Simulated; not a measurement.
**Geometry relaxation of Rh (part 1 of 2)**

Rh (4 atoms in the cell), computed with DFT PBEsol, scalar-relativistic, plane waves, PAW, no spin polarisation.

The structure derives from a Materials Project entry. It belongs to a series of runs on one base structure; here: relaxed at 22 GPa. Figures and captions count atoms from 1; the log counts them from 0 in places.

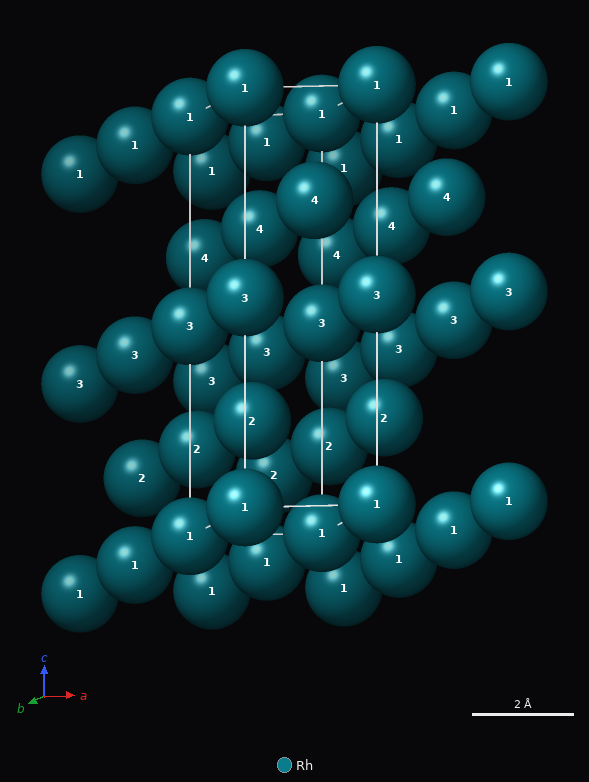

Fig. 1: The starting structure (spheres-only view of the cell of the calculation, repeated 2 × 3 × 1, seen at an oblique angle; atoms are numbered from 1 in the order of the input).

The input:
```yaml
crystal:
  lattice:
    - [2.6480808845, 0.0, 0.0]
    - [-1.3240404423, 2.2933053172, 0.0]
    - [0.0, 0.0, 8.6330420857]
  atoms:
    - { symbol: Rh, position: [0.0, 0.0, 0.0] }
    - { symbol: Rh, position: [0.3333333333, 0.6666666667, 0.25] }
    - { symbol: Rh, position: [0.0, 0.0, 0.5] }
    - { symbol: Rh, position: [0.6666666667, 0.3333333333, 0.75] }
basis:
  ecutwfc: 420
kpoints:
  mp_grid: { grid: [18, 18, 6] }
hamiltonian:
  xc: pbesol
scf:
  occupations: { method: fermi_dirac, width: 0.15 }
output:
  forces: true
  stress: true
  eigenvalues: true
relax:
  adjacent_minimum: "off"
  f_tol: 0.001
  max_steps: 60
  cell: { stress_tol: 0.02, p_target: 22.0 }
```

Launched with:
```bash
dft run input.yaml --threads 1 --pin off --max-ram 3072MiB --backend cpu --events-out ev --progress --plain --runs-dir out
```

Output:
```
band count auto-derived: 42 (N_el = 68.0; filled up to band 34; 41 by the electrons, moments and atoms)
Engine: dft, x86_64-unknown-linux-gnu
Pseudopotentials: kind: paw
Pseudopotential: Rh, paw, valence charge 17, recommended cutoff 420 eV (normal), Rh.paw
Functional definition: PBEsol
  exchange = pbesol_x
  correlation = pbesol_c
Crystal: 4 atoms, lattice volume = 52.427 Å³
Basis set: ecut = 420 eV, 1031 PW (Γ), exchange–correlation on 36×36×120 points (8 copies of the dense FFT grid, shifted against one another)
Bands: 42, of which v1, the nominal top of the filled ones, is band 34 counted from 1 (33 counted from 0)
Symmetry: 24 space group operations
Space group: P63/mmc (ITA 194), of the structure as read, at distance tolerance 3.7e-5 Å
k-points: 148 of 1944
Non-local potential: Rh, projectors of the file, l = 0: 3, l = 1: 2, l = 2: 2, l = 3: 1
PAW form: soft (Blöchl's): semilocal exchange-correlation on the pseudo side does not see the compensation charge
PAW frozen core: Rh, regenerated for the run's functional, and the local potential with it (the file was generated under x = pbe(κ = 0.804, μ = 0.2195149727645171), c = pbe(β = 0.06672455060314922))
PAW one-centre angular grid: Rh, 590 points (default); XC on 64 Gauss nodes
Initial density: superposition of atomic densities (neutral atoms: chi_scale 0, normalization atom), corrected by the library's trained network
Initial wavefunctions: pseudopotential atomic-orbital guess
Functional: x = pbesol(κ = 0.804, μ = 0.12345679012345678), c = pbesol(β = 0.046)
SCF iter   1: F=—  HF=-25355.058707 eV  |F-HF|=—  |Δ(HF+E_count)|=         —  Δρ=1.12e-2  dr2=4.56e-2  ethr=1.77e-3  ⟨swp⟩=5.7  Hψ=21434  notcnv=0  defer=17
preconditioner: auto → Kerker (q_TF=auto, 2.849 Å⁻¹)  [metal: Δε(μ)=0.002 eV  Ē_g=7.930 eV  σ=0.150 eV  W_gap=0.00  n_scr=24 (ndim 8)  ℏωp=30.8 eV  f_vac=0.000  D(μ)=5.30/eV (n_scr^D=64)]
SCF iter   2: F=—  HF=-25355.052468 eV  |F-HF|=—  |Δ(HF+E_count)|=   6.24e-3  Δρ=5.35e-3  dr2=9.77e-3  ethr=6.70e-5  ⟨swp⟩=2.4  Hψ=10052  notcnv=0  defer=17
SCF iter   3: F=—  HF=-25355.049749 eV  |F-HF|=—  |Δ(HF+E_count)|=   2.72e-3  Δρ=8.44e-4  dr2=1.33e-4  ethr=1.44e-5  ⟨swp⟩=2.0  Hψ=8712  notcnv=0  defer=17
SCF iter   4: F=—  HF=-25355.049776 eV  |F-HF|=—  |Δ(HF+E_count)|=   2.75e-5  Δρ=1.34e-4  dr2=6.57e-6  ethr=1.96e-7  ⟨swp⟩=2.2  Hψ=10286  notcnv=0  defer=17
SCF iter   5: F=—  HF=-25355.049784 eV  |F-HF|=—  |Δ(HF+E_count)|=   7.34e-6  Δρ=2.99e-5  dr2=2.87e-7  ethr=9.66e-9  ⟨swp⟩=2.3  Hψ=10887  notcnv=0  defer=17
SCF iter   6: F=-25355.049784 eV  HF=-25355.049784 eV  |F-HF|=1.18e-8  |Δ(HF+E_count)|=   2.43e-8  Δρ=5.16e-6  dr2=1.88e-8  ethr=1.47e-10  ⟨swp⟩=5.5  Hψ=21553  notcnv=0
SCF 1 converged in 6 iterations: F = -25355.049784 eV  dr2 = 1.88e-8
  greatest PAW one-centre occupation: 1.000 electrons in one spin orbital (limit 2), on the Rh atom at site 2 (counted from 0), in its partial waves of l = 0
relax step   1: F+E_penalty+E_count = -25355.04978365 eV  Δ(F+E_penalty+E_count) = +0.000e0 eV  max|allowed force component| = 4.163e-17 eV/Å  Δτ_max = 0.0000 Å  P = +11.012 GPa  Ω = 52.427 Å³  (6 SCF iters, dr2 threshold 1.00e-7 eV, accepted)
Crystal: 4 atoms, lattice volume = 49.282 Å³
Basis set: ecut = 420 eV, 983 PW (Γ), exchange–correlation on 36×36×120 points (8 copies of the dense FFT grid, shifted against one another)
Initial density: handed on by an earlier stage of this run
Initial wavefunctions: those handed on with the density
iter 1 solved again at ethr=1.40e-5 eV; its pass at ethr=3.10e-3 eV (dr2=9.52e-3 eV) is discarded
SCF iter   1: F=—  HF=-25354.609300 eV  |F-HF|=—  |Δ(HF+E_count)|=         —  Δρ=5.32e-3  dr2=1.02e-2  ethr=1.40e-5  ⟨swp⟩=1.7  Hψ=29844  notcnv=0
preconditioner: auto → Kerker (q_TF=auto, 2.879 Å⁻¹)  [metal: Δε(μ)=0.005 eV  Ē_g=8.521 eV  σ=0.150 eV  W_gap=0.01  n_scr=12 (ndim 8)  ℏωp=31.7 eV  f_vac=0.000  D(μ)=4.77/eV (n_scr^D=64)]
SCF iter   2: F=—  HF=-25354.607770 eV  |F-HF|=—  |Δ(HF+E_count)|=   1.53e-3  Δρ=2.95e-3  dr2=2.75e-3  ethr=1.40e-5  ⟨swp⟩=1.6  Hψ=7776  notcnv=0
SCF iter   3: F=—  HF=-25354.607400 eV  |F-HF|=—  |Δ(HF+E_count)|=   3.70e-4  Δρ=4.80e-4  dr2=4.61e-5  ethr=4.04e-6  ⟨swp⟩=2.0  Hψ=8487  notcnv=0
SCF iter   4: F=—  HF=-25354.607423 eV  |F-HF|=—  |Δ(HF+E_count)|=   2.31e-5  Δρ=5.46e-5  dr2=8.90e-7  ethr=6.78e-8  ⟨swp⟩=2.0  Hψ=9941  notcnv=0
iter 5 did not close the SCF: its close was put off for the readings that it lacked (scf_convergence_deferred on its scf_iter line)
SCF iter   5: F=-25354.607423 eV  HF=-25354.607423 eV  |F-HF|=4.86e-8  |Δ(HF+E_count)|=   2.57e-7  Δρ=1.73e-5  dr2=1.13e-7  ethr=1.31e-9  ⟨swp⟩=2.0  Hψ=7498  notcnv=0
SCF iter   6: F=-25354.607423 eV  HF=-25354.607423 eV  |F-HF|=4.67e-9  |Δ(HF+E_count)|=   2.03e-8  Δρ=5.15e-6  dr2=8.76e-9  ethr=1.66e-10  ⟨swp⟩=2.2  Hψ=19213  notcnv=0
SCF 2 converged in 6 iterations: F = -25354.607423 eV  dr2 = 8.76e-9
relax step   2: F+E_penalty+E_count = -25354.60742342 eV  Δ(F+E_penalty+E_count) = +4.424e-1 eV  max|allowed force component| = 1.735e-17 eV/Å  Δτ_max = 0.0000 Å  P = +35.708 GPa  Ω = 49.282 Å³  energy of the carried Pulay correction = +2.059e-3 eV  (6 SCF iters, dr2 threshold 4.00e-7 eV, rejected (line search))
Crystal: 4 atoms, lattice volume = 50.980 Å³
Basis set: ecut = 420 eV, 1019 PW (Γ), exchange–correlation on 36×36×120 points (8 copies of the dense FFT grid, shifted against one another)
iter 1 solved again at ethr=3.44e-6 eV; its pass at ethr=3.10e-3 eV (dr2=2.34e-3 eV) is discarded
SCF iter   1: F=—  HF=-25354.906425 eV  |F-HF|=—  |Δ(HF+E_count)|=         —  Δρ=2.83e-3  dr2=2.98e-3  ethr=3.44e-6  ⟨swp⟩=2.1  Hψ=29304  notcnv=0
preconditioner: auto → Kerker (q_TF=auto, 2.862 Å⁻¹)  [metal: Δε(μ)=0.004 eV  Ē_g=8.189 eV  σ=0.150 eV  W_gap=0.01  n_scr=24 (ndim 8)  ℏωp=31.2 eV  f_vac=0.000  D(μ)=5.10/eV (n_scr^D=64)]
SCF iter   2: F=—  HF=-25354.906030 eV  |F-HF|=—  |Δ(HF+E_count)|=   3.95e-4  Δρ=1.59e-3  dr2=8.27e-4  ethr=3.44e-6  ⟨swp⟩=2.0  Hψ=8522  notcnv=0
SCF iter   3: F=—  HF=-25354.905941 eV  |F-HF|=—  |Δ(HF+E_count)|=   8.83e-5  Δρ=2.49e-4  dr2=1.29e-5  ethr=1.22e-6  ⟨swp⟩=2.0  Hψ=8444  notcnv=0
SCF iter   4: F=—  HF=-25354.905956 eV  |F-HF|=—  |Δ(HF+E_count)|=   1.43e-5  Δρ=3.08e-5  dr2=3.29e-7  ethr=1.90e-8  ⟨swp⟩=1.9  Hψ=9425  notcnv=0
SCF iter   5: F=—  HF=-25354.905957 eV  |F-HF|=—  |Δ(HF+E_count)|=   1.29e-6  Δρ=8.87e-6  dr2=2.91e-8  ethr=4.83e-10  ⟨swp⟩=2.1  Hψ=7995  notcnv=0
SCF iter   6: F=—  HF=-25354.905957 eV  |F-HF|=—  |Δ(HF+E_count)|=   3.96e-9  Δρ=2.63e-6  dr2=2.39e-9  ethr=4.28e-11  ⟨swp⟩=2.0  Hψ=8729  notcnv=0
SCF iter   7: F=—  HF=-25354.905957 eV  |F-HF|=—  |Δ(HF+E_count)|=  4.69e-10  Δρ=3.12e-7  dr2=3.42e-11  ethr=3.51e-12  ⟨swp⟩=2.2  Hψ=9758  notcnv=0
SCF iter   8: F=-25354.905957 eV  HF=-25354.905957 eV  |F-HF|=7.28e-12  |Δ(HF+E_count)|=  3.64e-12  Δρ=5.25e-8  dr2=7.93e-13  ethr=1.00e-12  ⟨swp⟩=5.0  Hψ=25383  notcnv=0
SCF 3 converged in 8 iterations: F = -25354.905957 eV  dr2 = 7.93e-13
relax step   3: F+E_penalty+E_count = -25354.90595692 eV  Δ(F+E_penalty+E_count) = +1.438e-1 eV  max|allowed force component| = 1.735e-17 eV/Å  Δτ_max = 0.0000 Å  P = +21.307 GPa  Ω = 50.980 Å³  energy of the carried Pulay correction = +9.323e-4 eV  (8 SCF iters, accepted)
Crystal: 4 atoms, lattice volume = 50.885 Å³
iter 1 solved again at ethr=1.47e-8 eV; its pass at ethr=3.10e-3 eV (dr2=1.00e-5 eV) is discarded
SCF iter   1: F=—  HF=-25354.893198 eV  |F-HF|=—  |Δ(HF+E_count)|=         —  Δρ=1.62e-4  dr2=1.00e-5  ethr=1.47e-8  ⟨swp⟩=2.0  Hψ=25458  notcnv=0
preconditioner: auto → Kerker (q_TF=auto, 2.863 Å⁻¹)  [metal: Δε(μ)=0.006 eV  Ē_g=8.207 eV  σ=0.150 eV  W_gap=0.01  n_scr=24 (ndim 8)  ℏωp=31.2 eV  f_vac=0.000  D(μ)=5.07/eV (n_scr^D=64)]
SCF iter   2: F=—  HF=-25354.893214 eV  |F-HF|=—  |Δ(HF+E_count)|=   1.60e-5  Δρ=8.88e-5  dr2=2.62e-6  ethr=1.47e-8  ⟨swp⟩=1.0  Hψ=6216  notcnv=0
iter 3 did not close the SCF: its close was put off for the readings that it lacked (scf_convergence_deferred on its scf_iter line)
SCF iter   3: F=-25354.893214 eV  HF=-25354.893214 eV  |F-HF|=7.94e-9  |Δ(HF+E_count)|=   3.82e-7  Δρ=1.52e-5  dr2=5.65e-8  ethr=3.86e-9  ⟨swp⟩=2.0  Hψ=8167  notcnv=0
iter 4 did not close the SCF: its close was put off for the readings that it lacked (scf_convergence_deferred on its scf_iter line)
SCF iter   4: F=-25354.893214 eV  HF=-25354.893214 eV  |F-HF|=1.75e-10  |Δ(HF+E_count)|=   6.48e-9  Δρ=1.94e-6  dr2=1.09e-9  ethr=8.30e-11  ⟨swp⟩=2.2  Hψ=8351  notcnv=0
iter 5 did not close the SCF: its close was put off for the readings that it lacked (scf_convergence_deferred on its scf_iter line)
SCF iter   5: F=-25354.893214 eV  HF=-25354.893214 eV  |F-HF|=9.46e-11  |Δ(HF+E_count)|=  3.57e-10  Δρ=6.52e-7  dr2=1.73e-10  ethr=1.61e-12  ⟨swp⟩=2.3  Hψ=8784  notcnv=0
SCF iter   6: F=-25354.893214 eV  HF=-25354.893214 eV  |F-HF|=7.28e-12  |Δ(HF+E_count)|=  3.64e-11  Δρ=1.83e-7  dr2=1.15e-11  ethr=1.00e-12  ⟨swp⟩=1.0  Hψ=15610  notcnv=0
SCF 4 converged in 6 iterations: F = -25354.893214 eV  dr2 = 1.15e-11
relax step   4: F+E_penalty+E_count = -25354.89321394 eV  Δ(F+E_penalty+E_count) = +1.274e-2 eV  max|allowed force component| = 4.395e-17 eV/Å  Δτ_max = 0.0000 Å  P = +22.039 GPa  Ω = 50.885 Å³  energy of the carried Pulay correction = +9.942e-4 eV  (6 SCF iters, dr2 threshold 4.00e-7 eV, accepted)
Crystal: 4 atoms, lattice volume = 50.890 Å³
iter 1 solved again at ethr=4.06e-11 eV; its pass at ethr=3.10e-3 eV (dr2=2.76e-8 eV) is discarded
SCF iter   1: F=—  HF=-25354.893892 eV  |F-HF|=—  |Δ(HF+E_count)|=         —  Δρ=8.57e-6  dr2=2.81e-8  ethr=4.06e-11  ⟨swp⟩=2.0  Hψ=25481  notcnv=0
preconditioner: auto → Kerker (q_TF=auto, 2.863 Å⁻¹)  [metal: Δε(μ)=0.006 eV  Ē_g=8.206 eV  σ=0.150 eV  W_gap=0.01  n_scr=24 (ndim 8)  ℏωp=31.2 eV  f_vac=0.000  D(μ)=5.07/eV (n_scr^D=64)]
SCF iter   2: F=—  HF=-25354.893909 eV  |F-HF|=—  |Δ(HF+E_count)|=   1.75e-5  Δρ=4.97e-6  dr2=8.44e-9  ethr=4.06e-11  ⟨swp⟩=2.0  Hψ=11290  notcnv=0
iter 3 did not close the SCF: its close was put off for the readings that it lacked (scf_convergence_deferred on its scf_iter line)
SCF iter   3: F=-25354.893909 eV  HF=-25354.893909 eV  |F-HF|=3.64e-12  |Δ(HF+E_count)|=   1.24e-9  Δρ=8.20e-7  dr2=1.16e-10  ethr=1.24e-11  ⟨swp⟩=2.0  Hψ=8685  notcnv=0
iter 4 did not close the SCF: its close was put off for the readings that it lacked (scf_convergence_deferred on its scf_iter line)
SCF iter   4: F=-25354.893909 eV  HF=-25354.893909 eV  |F-HF|=3.64e-12  |Δ(HF+E_count)|=  7.28e-12  Δρ=1.80e-7  dr2=1.05e-11  ethr=1.00e-12  ⟨swp⟩=1.0  Hψ=6219  notcnv=0
iter 5 did not close the SCF: its close was put off for the readings that it lacked (scf_convergence_deferred on its scf_iter line)
SCF iter   5: F=-25354.893909 eV  HF=-25354.893909 eV  |F-HF|=0.00e0  |Δ(HF+E_count)|=  3.64e-12  Δρ=4.31e-8  dr2=5.86e-13  ethr=1.00e-12  ⟨swp⟩=1.0  Hψ=6216  notcnv=0
iter 6 did not close the SCF: its close was put off for the readings that it lacked (scf_convergence_deferred on its scf_iter line)
SCF iter   6: F=-25354.893909 eV  HF=-25354.893909 eV  |F-HF|=3.64e-12  |Δ(HF+E_count)|=  3.64e-12  Δρ=1.38e-8  dr2=3.99e-14  ethr=1.00e-12  ⟨swp⟩=1.0  Hψ=6216  notcnv=0
SCF iter   7: F=-25354.893909 eV  HF=-25354.893909 eV  |F-HF|=0.00e0  |Δ(HF+E_count)|=  3.64e-12  Δρ=4.57e-9  dr2=6.09e-15  ethr=1.00e-12  ⟨swp⟩=1.0  Hψ=13024  notcnv=0
SCF 5 converged in 7 iterations: F = -25354.893909 eV  dr2 = 6.09e-15
relax step   5: F+E_penalty+E_count = -25354.89390923 eV  Δ(F+E_penalty+E_count) = -6.953e-4 eV  max|allowed force component| = 6.823e-17 eV/Å  Δτ_max = 0.0000 Å  P = +22.000 GPa  Ω = 50.890 Å³  energy of the carried Pulay correction = +9.909e-4 eV  (7 SCF iters, dr2 threshold 4.44e-9 eV, accepted)
Initial wavefunctions: pseudopotential atomic-orbital guess (no wavefunctions were taken with the density)
iter 1 solved again at ethr=7.08e-8 eV; its pass at ethr=3.10e-3 eV (dr2=4.81e-5 eV) is discarded
SCF iter   1: F=—  HF=-25354.892877 eV  |F-HF|=—  |Δ(HF+E_count)|=         —  Δρ=7.20e-5  dr2=3.92e-7  ethr=7.08e-8  ⟨swp⟩=3.1  Hψ=36366  notcnv=0
SCF iter   2: F=—  HF=-25354.892893 eV  |F-HF|=—  |Δ(HF+E_count)|=   1.63e-5  Δρ=3.70e-5  dr2=9.12e-8  ethr=5.76e-10  ⟨swp⟩=2.8  Hψ=11952  notcnv=0
SCF iter   3: F=—  HF=-25354.892893 eV  |F-HF|=—  |Δ(HF+E_count)|=   5.26e-8  Δρ=3.52e-6  dr2=1.24e-9  ethr=1.34e-10  ⟨swp⟩=2.2  Hψ=11230  notcnv=0
iter 4 did not close the SCF: its close was put off for the readings that it lacked (scf_convergence_deferred on its scf_iter line)
SCF iter   4: F=-25354.892893 eV  HF=-25354.892893 eV  |F-HF|=1.09e-11  |Δ(HF+E_count)|=  9.13e-10  Δρ=2.65e-7  dr2=6.39e-12  ethr=1.82e-12  ⟨swp⟩=2.4  Hψ=10686  notcnv=0
iter 5 did not close the SCF: its close was put off for the readings that it lacked (scf_convergence_deferred on its scf_iter line)
SCF iter   5: F=-25354.892893 eV  HF=-25354.892893 eV  |F-HF|=0.00e0  |Δ(HF+E_count)|=  1.09e-11  Δρ=8.38e-8  dr2=1.94e-12  ethr=1.00e-12  ⟨swp⟩=1.0  Hψ=6216  notcnv=0
iter 6 did not close the SCF: its close was put off for the readings that it lacked (scf_convergence_deferred on its scf_iter line)
SCF iter   6: F=-25354.892893 eV  HF=-25354.892893 eV  |F-HF|=7.28e-12  |Δ(HF+E_count)|=    0.00e0  Δρ=1.55e-8  dr2=5.54e-14  ethr=1.00e-12  ⟨swp⟩=1.0  Hψ=6216  notcnv=0
iter 7 did not close the SCF: its close was put off for the readings that it lacked (scf_convergence_deferred on its scf_iter line)
SCF iter   7: F=-25354.892893 eV  HF=-25354.892893 eV  |F-HF|=1.09e-11  |Δ(HF+E_count)|=  7.28e-12  Δρ=3.43e-9  dr2=4.32e-15  ethr=1.00e-12  ⟨swp⟩=1.0  Hψ=6216  notcnv=0
SCF iter   8: F=-25354.892893 eV  HF=-25354.892893 eV  |F-HF|=0.00e0  |Δ(HF+E_count)|=  7.28e-12  Δρ=1.32e-9  dr2=5.89e-16  ethr=1.00e-12  ⟨swp⟩=2.1  Hψ=16329  notcnv=0
SCF 6 converged in 8 iterations: F = -25354.892893 eV  dr2 = 5.89e-16
relax step   6: F+E_penalty+E_count = -25354.89289334 eV  Δ(F+E_penalty+E_count) = +1.016e-3 eV  max|allowed force component| = 6.939e-17 eV/Å  Δτ_max = 0.0000 Å  P = +22.008 GPa  Ω = 50.890 Å³  stress off target by 1.02e-2 GPa  SCF on the basis re-selected at this cell (its energy is not comparable with the rows above)  (8 SCF iters)
```

Time and hardware: the PBEsol cell relaxation behind this (4 atoms in its input) took 41 s of wall time on one thread of Intel Xeon 6975P-C (Granite Rapids), with a peak memory of 0.54 GiB. The host was shared, and the program was a development build.
